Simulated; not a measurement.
# How the valence spectrum of SnSe₂ changes with photon energy

SnSe₂ in the trigonal space group P3̄m1; a = 3.811 Å and c = 6.136 Å. Computed with LDA (a plane-wave cutoff of 420 eV and 12 × 12 × 4 k-points); the density of states was taken on 18 × 18 × 8 k-points. Each shell's density of states is weighted with its atomic cross section and its angular factor (linearly polarised light, analyser at 0°) and broadened (Gaussian of 0.2 eV, Lorentzian of 0.1 eV growing by 0.03 eV per eV of depth).

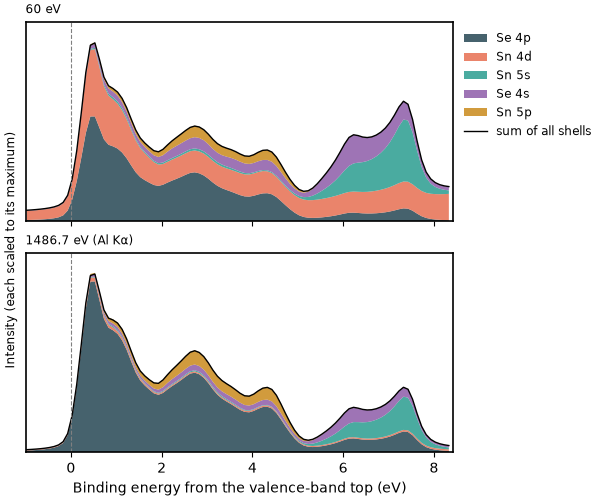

At 60 eV the plotted intensity is a mix of Se 4p (36 %), Sn 4d (34 %) and Sn 5s (13 %). At 1486.7 eV the plotted intensity is mostly Se 4p (73 %). The share of Se 4p grows the most on going to the higher photon energy. Between 60 and 1486.7 eV the cross section per electron falls by a factor of 1100 for Sn 4d and of 64 for Se 4p. Other strong lines lie outside the plot: Se 4s at 11.9 eV and Sn 4d at 21.2 eV. Measured levels of such inner shells lie deeper. Spin–orbit coupling, left out here, splits the Sn 4d line. With the lifetime broadening chosen here, their tails reach into the plot and count in the shares.

Measured spectra hold satellites and a background too, and their peaks are shifted by self-energy effects. Spin–orbit coupling is left out; with Se and Sn it would split and shift some states.

The run (SCF, bands and DOS, LDA, SnSe2, 3 atoms, k-mesh 12×12×4, cutoff 420 eV, dense mesh 18×18×8) took 20 s on 2 threads of Arm Neoverse V1, shared host.
